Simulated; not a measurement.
K2NaRhF6: geometry relaxation (part 1 of 2)

System: K2NaRhF6 (Fm-3m, 10 atoms in the cell).
Method: DFT with PBE, PAW plane waves, no spin polarisation.

The structure derives from an entry of the Crystallography Open Database.

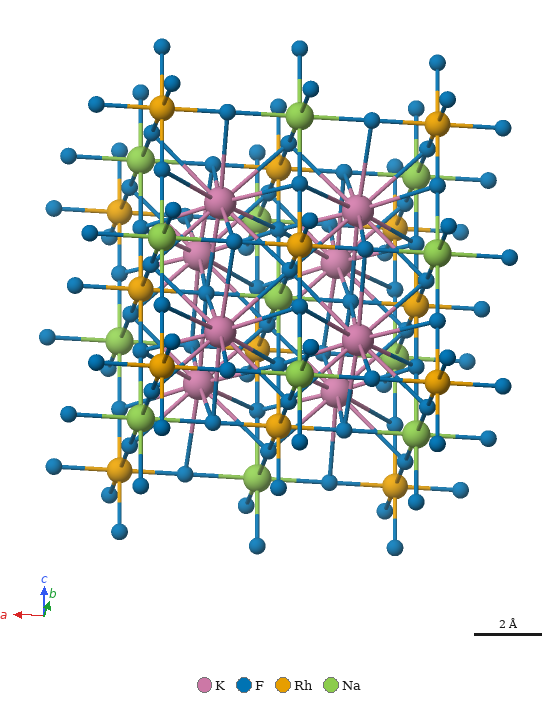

Figure 1. The starting structure (ball-and-stick view of the cell 4 times as large as that of the calculation, set on its symmetry axes, seen at an oblique angle; bonded neighbours outside the cell are drawn too).

### Input file
```yaml
crystal:
  lattice:
    - [0.0, 4.188708, 4.188708]
    - [4.188708, 0.0, 4.188708]
    - [4.188708, 4.188708, 0.0]
  atoms:
    - { symbol: K, position: [0.25, 0.25, 0.25] }
    - { symbol: K, position: [0.75, 0.75, 0.75] }
    - { symbol: F, position: [0.762, 0.238, 0.238] }
    - { symbol: F, position: [0.238, 0.762, 0.238] }
    - { symbol: F, position: [0.238, 0.762, 0.762] }
    - { symbol: F, position: [0.762, 0.238, 0.762] }
    - { symbol: F, position: [0.238, 0.238, 0.762] }
    - { symbol: F, position: [0.762, 0.762, 0.238] }
    - { symbol: Rh, position: [0.0, 0.0, 0.0] }
    - { symbol: Na, position: [0.5, 0.5, 0.5] }
  symmetry: { tolerance: 0.0003 }
kpoints:
  mp_grid: { grid: [6, 6, 6], shift: [0, 0, 0] }
magnetization:
  spin_polarized: false
scf:
  occupations: { method: fermi_dirac }
  lower_state_search: "off"
hamiltonian:
  pseudopotentials: { kind: paw }
  xc: pbe
basis:
  ecutwfc: 420
  fft_grid_basis: typed
relax:
  max_steps: 80
  cell: { p_target: 5.0 }
output:
  forces: true
  stress: true
  eigenvalues: true
  bader: true
  populations: true
  elf: true
  write_potential: true
  volumetric_format: npy
  dos:
    e_range: [-12, 8]
    de: 0.05
    projected: { site_lists: { F: [F], K: [K], Na: [Na], Rh: [Rh] } }
checkpoint:
  read: saved_state
```

Machine: 2 threads of Arm Neoverse V1, 24 GiB of memory available, shared host.

Launch command:
```bash
dft run input.yaml --threads 2 --pin off --max-ram 2560MiB --backend cpu --events-out ev --progress --plain --runs-dir out
```

### What the program printed
```
Warning: checkpoint.read: basis.xc_grid differs: saved 1, current 2 (points along each axis for each point of the dense box; where the key is left out runs that use forces, runs that use the stress, dielectric runs by a finite field, finite-displacement phonons, runs of phonons.displacement_patterns under a GGA or a meta-GGA, phonons by method: dfpt, dielectric runs by the response, runs on support functions, runs on PAW files under a meta-GGA or a hybrid on one, runs at kind: all_electron or under a hybrid on a GGA, runs under a text's formulas of a gradient, and runs on PAW files that evaluate rPW86 or Becke's exchange or LYP's correlation can take a finer level, which can go by the root key accuracy; a number is taken as typed: the saved number, typed, holds this deck to the state's level, where the deck is accepted there); the SCF iterates at this deck's level from the saved density; a trajectory continued from that state goes on on another energy surface; basis.xc_grid: 1, typed and accepted, keeps it on the saved one
Engine: dft, aarch64-unknown-linux-gnu
Pseudopotentials: kind: paw
Pseudopotential: K, paw, valence charge 9, recommended cutoff 420 eV (normal), K.paw
Pseudopotential: F, paw, valence charge 7, recommended cutoff 420 eV (normal), F.paw
Pseudopotential: Rh, paw, valence charge 17, recommended cutoff 420 eV (normal), Rh.paw
Pseudopotential: Na, paw, valence charge 9, recommended cutoff 420 eV (normal), Na.paw
Functional definition: PBE
  parameter kappa = 0.804
  parameter beta = 0.06672455060314922
  exchange = pbe_x(kappa = kappa, mu = beta*pi^2/3)
  correlation = pbe_c(beta = beta)
Crystal: 10 atoms, lattice volume = 146.984 Å³
Basis set: ecut = 420 eV, 2837 PW (Γ), exchange–correlation on 80×80×80 points (8 copies of the dense FFT grid, shifted against one another)
Bands: 53, of which v1, the nominal top of the filled ones, is band 43 counted from 1 (42 counted from 0)
Symmetry: 48 space group operations
Space group: Fm-3m (ITA 225), of the structure as read, at distance tolerance 1.6e-3 Å
k-points: 16 of 216
Non-local potential: K, projectors of the file, l = 0: 3, l = 1: 2, l = 2: 2
Non-local potential: F, projectors of the file, l = 0: 2, l = 1: 2, l = 2: 1
Non-local potential: Rh, projectors of the file, l = 0: 3, l = 1: 2, l = 2: 2, l = 3: 1
Non-local potential: Na, projectors of the file, l = 0: 3, l = 1: 2, l = 2: 1
PAW form: soft (Blöchl's): semilocal exchange-correlation on the pseudo side does not see the compensation charge
PAW one-centre angular grid: K, 110 points (default); XC on 64 Gauss nodes
PAW one-centre angular grid: F, 110 points (default); XC on 64 Gauss nodes
PAW one-centre angular grid: Rh, 590 points (default); XC on 64 Gauss nodes
PAW one-centre angular grid: Na, 110 points (default); XC on 64 Gauss nodes
Initial density: read from a saved state, or passed on in memory by an earlier SCF of this step, an earlier step, the calling program or the single point that the run made first
Initial wavefunctions: pseudopotential atomic-orbital guess
Functional: x = pbe(κ = 0.804, μ = 0.2195149727645171), c = pbe(β = 0.06672455060314922)
iter 1 solved again at ethr=4.11e-7 eV; its pass at ethr=3.10e-3 eV (dr2=3.54e-4 eV) is discarded
SCF iter   1: F=—  HF=-15822.204646 eV  |F-HF|=—  |Δ(HF+E_count)|=         —  Δρ=5.60e-4  dr2=2.29e-4  ethr=4.11e-7  ⟨swp⟩=3.1  Hψ=5097  notcnv=0
preconditioner: auto → Resta (q_TF=auto, 2.495 Å⁻¹)  ε∞=3.5  [insulator: Δε(μ)=1.963 eV  Ē_g=16.559 eV  σ=0.100 eV  W_gap=1.00  n_scr=50 (ndim 8)  ℏωp=26.0 eV  f_vac=0.096  D(μ)=0.00/eV (n_scr^D=0)  ε∞_Penn≈3.5]
SCF iter   2: F=—  HF=-15822.205402 eV  |F-HF|=—  |Δ(HF+E_count)|=   7.56e-4  Δρ=2.63e-4  dr2=3.84e-5  ethr=2.67e-7  ⟨swp⟩=2.0  Hψ=1504  notcnv=0
SCF iter   3: F=—  HF=-15822.205841 eV  |F-HF|=—  |Δ(HF+E_count)|=   4.39e-4  Δρ=1.19e-4  dr2=1.12e-5  ethr=4.47e-8  ⟨swp⟩=2.0  Hψ=1514  notcnv=0
SCF iter   4: F=—  HF=-15822.205907 eV  |F-HF|=—  |Δ(HF+E_count)|=   6.52e-5  Δρ=6.74e-5  dr2=4.92e-6  ethr=1.30e-8  ⟨swp⟩=2.0  Hψ=1424  notcnv=0
SCF iter   5: F=—  HF=-15822.205907 eV  |F-HF|=—  |Δ(HF+E_count)|=   8.60e-8  Δρ=1.48e-5  dr2=1.00e-7  ethr=5.73e-9  ⟨swp⟩=2.0  Hψ=1178  notcnv=0
SCF iter   6: F=-15822.205908 eV  HF=-15822.205908 eV  |F-HF|=4.17e-8  |Δ(HF+E_count)|=   1.02e-6  Δρ=4.33e-6  dr2=1.38e-8  ethr=1.16e-10  ⟨swp⟩=9.9  Hψ=5415  notcnv=0
SCF 1 converged in 6 iterations: F = -15822.205908 eV  dr2 = 1.38e-8
  greatest PAW one-centre occupation: 1.000 electrons in one spin orbital (limit 2), on the Rh atom at site 8 (counted from 0), in its partial waves of l = 0
relax step   1: F+E_penalty+E_count = -15822.20590775 eV  Δ(F+E_penalty+E_count) = +0.000e0 eV  max|allowed force component| = 1.132e-1 eV/Å  Δτ_max = 0.0000 Å  P = +1.901 GPa  Ω = 146.984 Å³  (6 SCF iters, dr2 threshold 1.00e-7 eV, accepted)
Crystal: 10 atoms, lattice volume = 142.634 Å³
Basis set: ecut = 420 eV, 2741 PW (Γ), exchange–correlation on 80×80×80 points (8 copies of the dense FFT grid, shifted against one another)
Initial density: handed on by an earlier stage of this run
Initial wavefunctions: those handed on with the density
iter 1 solved again at ethr=8.43e-6 eV; its pass at ethr=3.10e-3 eV (dr2=7.25e-3 eV) is discarded
SCF iter   1: F=—  HF=-15822.138681 eV  |F-HF|=—  |Δ(HF+E_count)|=         —  Δρ=2.66e-3  dr2=7.18e-3  ethr=8.43e-6  ⟨swp⟩=1.5  Hψ=3346  notcnv=0
preconditioner: auto → Resta (q_TF=auto, 2.508 Å⁻¹)  ε∞=3.5  [insulator: Δε(μ)=2.051 eV  Ē_g=16.704 eV  σ=0.100 eV  W_gap=1.00  n_scr=26 (ndim 8)  ℏωp=26.4 eV  f_vac=0.085  D(μ)=0.00/eV (n_scr^D=0)  ε∞_Penn≈3.5]
SCF iter   2: F=—  HF=-15822.136836 eV  |F-HF|=—  |Δ(HF+E_count)|=   1.84e-3  Δρ=1.55e-3  dr2=2.10e-3  ethr=8.35e-6  ⟨swp⟩=2.0  Hψ=1328  notcnv=0
SCF iter   3: F=—  HF=-15822.136381 eV  |F-HF|=—  |Δ(HF+E_count)|=   4.56e-4  Δρ=6.42e-4  dr2=5.67e-4  ethr=2.45e-6  ⟨swp⟩=2.9  Hψ=1386  notcnv=0
SCF iter   4: F=—  HF=-15822.136338 eV  |F-HF|=—  |Δ(HF+E_count)|=   4.28e-5  Δρ=1.56e-4  dr2=3.21e-5  ethr=6.59e-7  ⟨swp⟩=2.0  Hψ=1258  notcnv=0
SCF iter   5: F=—  HF=-15822.136339 eV  |F-HF|=—  |Δ(HF+E_count)|=   1.21e-6  Δρ=5.43e-5  dr2=1.81e-6  ethr=3.74e-8  ⟨swp⟩=2.1  Hψ=1329  notcnv=0
SCF iter   6: F=-15822.136340 eV  HF=-15822.136340 eV  |F-HF|=1.09e-7  |Δ(HF+E_count)|=   1.41e-6  Δρ=8.82e-6  dr2=8.01e-8  ethr=1.16e-9  ⟨swp⟩=10.7  Hψ=5951  notcnv=0
SCF 2 converged in 6 iterations: F = -15822.136340 eV  dr2 = 8.01e-8
relax step   2: F+E_penalty+E_count = -15822.13634049 eV  Δ(F+E_penalty+E_count) = +6.957e-2 eV  max|allowed force component| = 6.348e-2 eV/Å  Δτ_max = 0.0037 Å  P = +4.262 GPa  Ω = 142.634 Å³  energy of the carried Pulay correction = +1.397e-2 eV  (6 SCF iters, dr2 threshold 1.00e-6 eV, accepted)
Crystal: 10 atoms, lattice volume = 140.705 Å³
Basis set: ecut = 420 eV, 2733 PW (Γ), exchange–correlation on 80×80×80 points (8 copies of the dense FFT grid, shifted against one another)
iter 1 solved again at ethr=3.20e-6 eV; its pass at ethr=3.10e-3 eV (dr2=2.75e-3 eV) is discarded
SCF iter   1: F=—  HF=-15822.088602 eV  |F-HF|=—  |Δ(HF+E_count)|=         —  Δρ=2.33e-3  dr2=2.70e-3  ethr=3.20e-6  ⟨swp⟩=1.1  Hψ=3374  notcnv=0
preconditioner: auto → Resta (q_TF=auto, 2.513 Å⁻¹)  ε∞=3.5  [insulator: Δε(μ)=2.061 eV  Ē_g=16.761 eV  σ=0.100 eV  W_gap=1.00  n_scr=26 (ndim 8)  ℏωp=26.6 eV  f_vac=0.084  D(μ)=0.00/eV (n_scr^D=0)  ε∞_Penn≈3.5]
SCF iter   2: F=—  HF=-15822.088170 eV  |F-HF|=—  |Δ(HF+E_count)|=   4.32e-4  Δρ=1.23e-3  dr2=6.24e-4  ethr=3.13e-6  ⟨swp⟩=2.0  Hψ=1328  notcnv=0
SCF iter   3: F=—  HF=-15822.088273 eV  |F-HF|=—  |Δ(HF+E_count)|=   1.03e-4  Δρ=5.79e-4  dr2=1.58e-4  ethr=7.26e-7  ⟨swp⟩=2.0  Hψ=1156  notcnv=0
SCF iter   4: F=—  HF=-15822.088250 eV  |F-HF|=—  |Δ(HF+E_count)|=   2.31e-5  Δρ=7.23e-5  dr2=7.13e-6  ethr=1.83e-7  ⟨swp⟩=2.2  Hψ=1281  notcnv=0
SCF iter   5: F=-15822.088251 eV  HF=-15822.088250 eV  |F-HF|=3.44e-7  |Δ(HF+E_count)|=   4.11e-7  Δρ=3.25e-5  dr2=6.27e-7  ethr=1.16e-9  ⟨swp⟩=11.5  Hψ=6215  notcnv=0
SCF 3 converged in 5 iterations: F = -15822.088251 eV  dr2 = 6.27e-7
  Residual-converged pass: ⟨swp⟩=1.0  Hψ=912  notcnv=0  max |occ|·‖R‖ = 7.0e-9 eV (tolerance 1.0e-8 eV)  dr2=6.27e-7  dr2_onsite=3.44e-8  max |Δocc| = 3.3e-12
relax step   3: F+E_penalty+E_count = -15822.08825063 eV  Δ(F+E_penalty+E_count) = +4.809e-2 eV  max|allowed force component| = 7.463e-3 eV/Å  Δτ_max = 0.0077 Å  P = +5.055 GPa  Ω = 140.705 Å³  energy of the carried Pulay correction = +2.030e-2 eV  (5 SCF iters, dr2 threshold 1.00e-6 eV, accepted)
Crystal: 10 atoms, lattice volume = 140.778 Å³
iter 1 solved again at ethr=3.06e-9 eV; its pass at ethr=3.10e-3 eV (dr2=2.63e-6 eV) is discarded
SCF iter   1: F=—  HF=-15822.090149 eV  |F-HF|=—  |Δ(HF+E_count)|=         —  Δρ=6.16e-5  dr2=2.32e-6  ethr=3.06e-9  ⟨swp⟩=2.0  Hψ=3163  notcnv=0
preconditioner: auto → Resta (q_TF=auto, 2.513 Å⁻¹)  ε∞=3.5  [insulator: Δε(μ)=2.058 eV  Ē_g=16.767 eV  σ=0.100 eV  W_gap=1.00  n_scr=26 (ndim 8)  ℏωp=26.6 eV  f_vac=0.085  D(μ)=0.00/eV (n_scr^D=0)  ε∞_Penn≈3.5]
SCF iter   2: F=—  HF=-15822.090309 eV  |F-HF|=—  |Δ(HF+E_count)|=   1.60e-4  Δρ=3.01e-5  dr2=4.71e-7  ethr=2.70e-9  ⟨swp⟩=2.0  Hψ=1430  notcnv=0
SCF iter   3: F=—  HF=-15822.090309 eV  |F-HF|=—  |Δ(HF+E_count)|=   2.68e-8  Δρ=8.22e-6  dr2=6.20e-8  ethr=5.48e-10  ⟨swp⟩=3.0  Hψ=1594  notcnv=0
SCF iter   4: F=—  HF=-15822.090309 eV  |F-HF|=—  |Δ(HF+E_count)|=   1.32e-9  Δρ=2.79e-6  dr2=8.60e-9  ethr=7.21e-11  ⟨swp⟩=2.0  Hψ=1448  notcnv=0
SCF iter   5: F=-15822.090309 eV  HF=-15822.090309 eV  |F-HF|=1.33e-10  |Δ(HF+E_count)|=  7.77e-10  Δρ=1.14e-6  dr2=1.33e-9  ethr=8.92e-12  ⟨swp⟩=6.1  Hψ=4002  notcnv=0
SCF 4 converged in 5 iterations: F = -15822.090309 eV  dr2 = 1.33e-9
relax step   4: F+E_penalty+E_count = -15822.09030893 eV  Δ(F+E_penalty+E_count) = -2.058e-3 eV  max|allowed force component| = 1.638e-4 eV/Å  Δτ_max = 0.0001 Å  P = +5.000 GPa  Ω = 140.778 Å³  energy of the carried Pulay correction = +2.006e-2 eV  (5 SCF iters, dr2 threshold 7.67e-9 eV, accepted)
Initial wavefunctions: pseudopotential atomic-orbital guess (no wavefunctions were taken with the density)
iter 1 solved again at ethr=1.05e-7 eV; its pass at ethr=3.10e-3 eV (dr2=9.05e-5 eV) is discarded
SCF iter   1: F=—  HF=-15822.075310 eV  |F-HF|=—  |Δ(HF+E_count)|=         —  Δρ=3.58e-4  dr2=2.56e-5  ethr=1.05e-7  ⟨swp⟩=3.0  Hψ=5362  notcnv=0
preconditioner: auto → Resta (q_TF=auto, 2.513 Å⁻¹)  ε∞=3.5  [insulator: Δε(μ)=2.058 eV  Ē_g=16.767 eV  σ=0.100 eV  W_gap=1.00  n_scr=26 (ndim 8)  ℏωp=26.6 eV  f_vac=0.084  D(μ)=0.00/eV (n_scr^D=0)  ε∞_Penn≈3.5]
SCF iter   2: F=—  HF=-15822.075486 eV  |F-HF|=—  |Δ(HF+E_count)|=   1.76e-4  Δρ=1.59e-4  dr2=8.37e-6  ethr=2.98e-8  ⟨swp⟩=2.0  Hψ=1520  notcnv=0
SCF iter   3: F=—  HF=-15822.075487 eV  |F-HF|=—  |Δ(HF+E_count)|=   1.46e-6  Δρ=7.46e-5  dr2=1.33e-6  ethr=9.74e-9  ⟨swp⟩=2.0  Hψ=1156  notcnv=0
SCF iter   4: F=—  HF=-15822.075488 eV  |F-HF|=—  |Δ(HF+E_count)|=   7.97e-7  Δρ=1.03e-5  dr2=5.86e-8  ethr=1.54e-9  ⟨swp⟩=2.0  Hψ=1504  notcnv=0
SCF iter   5: F=—  HF=-15822.075488 eV  |F-HF|=—  |Δ(HF+E_count)|=   1.06e-8  Δρ=1.51e-6  dr2=2.12e-9  ethr=6.81e-11  ⟨swp⟩=2.0  Hψ=1504  notcnv=0
SCF iter   6: F=-15822.075488 eV  HF=-15822.075488 eV  |F-HF|=1.09e-11  |Δ(HF+E_count)|=  2.91e-10  Δρ=2.19e-7  dr2=5.69e-11  ethr=1.00e-12  ⟨swp⟩=6.2  Hψ=4860  notcnv=0
SCF 5 converged in 6 iterations: F = -15822.075488 eV  dr2 = 5.69e-11
relax step   5: F+E_penalty+E_count = -15822.07548793 eV  Δ(F+E_penalty+E_count) = +1.482e-2 eV  max|allowed force component| = 3.050e-4 eV/Å  Δτ_max = 0.0000 Å  P = +4.759 GPa  Ω = 140.778 Å³  stress off target by 2.41e-1 GPa  SCF on the basis re-selected at this cell (its energy is not comparable with the rows above)  (6 SCF iters)
basis re-selected at this cell: Δ(F+E_penalty+E_count) = +1.482e-2 eV, ΔP = -0.242 GPa vs the last step (what re-selecting the basis moved, of the pressure what is left beyond the Pulay correction that the steps carried, after the strain that the cell walked since its last selection, with what the two solves' SCF thresholds leave and, on support functions, any second-order correction that the steps lacked; it is no measure of the basis error at this ecutwfc). This SCF's stress stands 2.41e-1 GPa from its target on what of the cell is left free (relax.cell.stress_tol is 5.00e-2 GPa) and its largest allowed force component is 3.05e-4 eV/Å (relax.f_tol is 1.00e-2 eV/Å): not within both, so this SCF does not close the relaxation
Crystal: 10 atoms, lattice volume = 140.291 Å³
iter 1 solved again at ethr=1.37e-7 eV; its pass at ethr=3.10e-3 eV (dr2=1.18e-4 eV) is discarded
SCF iter   1: F=—  HF=-15822.062082 eV  |F-HF|=—  |Δ(HF+E_count)|=         —  Δρ=4.52e-4  dr2=1.26e-4  ethr=1.37e-7  ⟨swp⟩=2.0  Hψ=3273  notcnv=0
preconditioner: auto → Resta (q_TF=auto, 2.515 Å⁻¹)  ε∞=3.5  [insulator: Δε(μ)=2.063 eV  Ē_g=16.780 eV  σ=0.100 eV  W_gap=1.00  n_scr=26 (ndim 8)  ℏωp=26.6 eV  f_vac=0.082  D(μ)=0.00/eV (n_scr^D=0)  ε∞_Penn≈3.5]
SCF iter   2: F=—  HF=-15822.062224 eV  |F-HF|=—  |Δ(HF+E_count)|=   1.42e-4  Δρ=2.50e-4  dr2=3.26e-5  ethr=1.37e-7  ⟨swp⟩=2.0  Hψ=1328  notcnv=0
SCF iter   3: F=—  HF=-15822.062219 eV  |F-HF|=—  |Δ(HF+E_count)|=   4.43e-6  Δρ=1.11e-4  dr2=8.62e-6  ethr=3.79e-8  ⟨swp⟩=2.1  Hψ=1167  notcnv=0
SCF iter   4: F=—  HF=-15822.062217 eV  |F-HF|=—  |Δ(HF+E_count)|=   1.92e-6  Δρ=1.75e-5  dr2=3.97e-7  ethr=1.00e-8  ⟨swp⟩=2.0  Hψ=1260  notcnv=0
SCF iter   5: F=-15822.062218 eV  HF=-15822.062218 eV  |F-HF|=1.89e-8  |Δ(HF+E_count)|=   4.24e-8  Δρ=6.55e-6  dr2=2.60e-8  ethr=1.69e-10  ⟨swp⟩=9.6  Hψ=5345  notcnv=0
SCF 6 converged in 5 iterations: F = -15822.062218 eV  dr2 = 2.60e-8
relax step   6: F+E_penalty+E_count = -15822.06221755 eV  Δ(F+E_penalty+E_count) = +1.327e-2 eV  max|allowed force component| = 3.149e-4 eV/Å  Δτ_max = 0.0013 Å  P = +5.002 GPa  Ω = 140.291 Å³  energy of the carried Pulay correction = +1.565e-3 eV  (5 SCF iters, dr2 threshold 1.46e-7 eV, accepted)
iter 1 solved again at ethr=1.13e-7 eV; its pass at ethr=3.10e-3 eV (dr2=9.68e-5 eV) is discarded
SCF iter   1: F=—  HF=-15822.060618 eV  |F-HF|=—  |Δ(HF+E_count)|=         —  Δρ=3.34e-5  dr2=2.52e-7  ethr=1.13e-7  ⟨swp⟩=3.0  Hψ=5346  notcnv=0
preconditioner: auto → Resta (q_TF=auto, 2.515 Å⁻¹)  ε∞=3.5  [insulator: Δε(μ)=2.063 eV  Ē_g=16.782 eV  σ=0.100 eV  W_gap=1.00  n_scr=26 (ndim 8)  ℏωp=26.6 eV  f_vac=0.083  D(μ)=0.00/eV (n_scr^D=0)  ε∞_Penn≈3.5]
SCF iter   2: F=—  HF=-15822.060784 eV  |F-HF|=—  |Δ(HF+E_count)|=   1.66e-4  Δρ=1.55e-5  dr2=9.28e-8  ethr=2.93e-10  ⟨swp⟩=2.0  Hψ=1537  notcnv=0
SCF iter   3: F=—  HF=-15822.060784 eV  |F-HF|=—  |Δ(HF+E_count)|=   3.04e-8  Δρ=7.51e-6  dr2=1.59e-8  ethr=1.08e-10  ⟨swp⟩=2.0  Hψ=1520  notcnv=0
SCF iter   4: F=—  HF=-15822.060784 eV  |F-HF|=—  |Δ(HF+E_count)|=   1.56e-8  Δρ=1.69e-6  dr2=2.18e-9  ethr=1.85e-11  ⟨swp⟩=2.0  Hψ=1520  notcnv=0
SCF iter   5: F=—  HF=-15822.060784 eV  |F-HF|=—  |Δ(HF+E_count)|=  3.46e-10  Δρ=5.91e-7  dr2=3.52e-10  ethr=2.54e-12  ⟨swp⟩=2.0  Hψ=1520  notcnv=0
SCF iter   6: F=-15822.060784 eV  HF=-15822.060784 eV  |F-HF|=4.37e-11  |Δ(HF+E_count)|=  1.38e-10  Δρ=1.70e-7  dr2=3.20e-11  ethr=1.00e-12  ⟨swp⟩=7.4  Hψ=4009  notcnv=0
SCF 7 converged in 6 iterations: F = -15822.060784 eV  dr2 = 3.20e-11
relax step   7: F+E_penalty+E_count = -15822.06078408 eV  Δ(F+E_penalty+E_count) = +1.433e-3 eV  max|allowed force component| = 3.063e-4 eV/Å  Δτ_max = 0.0000 Å  P = +4.988 GPa  Ω = 140.291 Å³  stress off target by 1.20e-2 GPa  SCF on the basis re-selected at this cell (its energy is not comparable with the rows above)  (6 SCF iters)
```

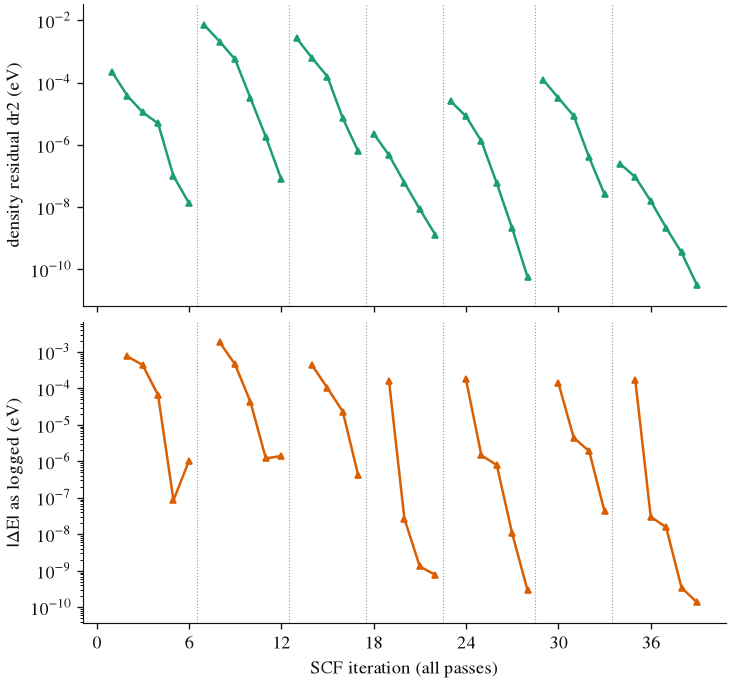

Figure 2. Convergence of the self-consistent field: density residual dr2 and size of the energy change against the SCF iteration. The dotted lines part the SCF passes of the relaxation: geometry steps, rejected trials and re-solves on a re-selected basis. The 7 passes take 5 to 6 iterations each, 39 in all.

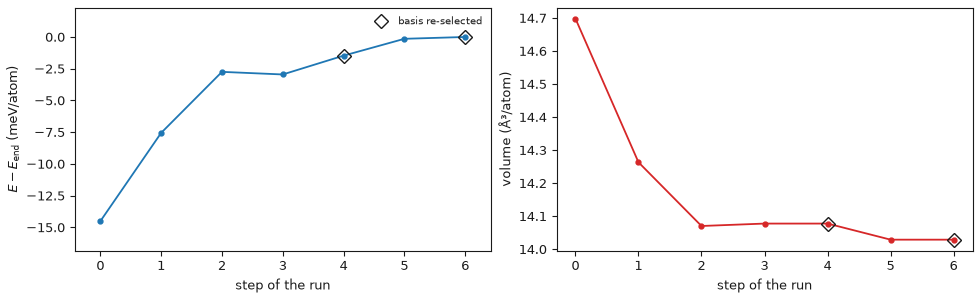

Figure 3. Progress of the relaxation, step by step (the first geometry is step 0 here and step 1 in the log).

Timing: the run behind this (10 atoms in its input) took 53 s of wall time on 2 threads of Arm Neoverse V1. The machine was shared, and the program was a development build.
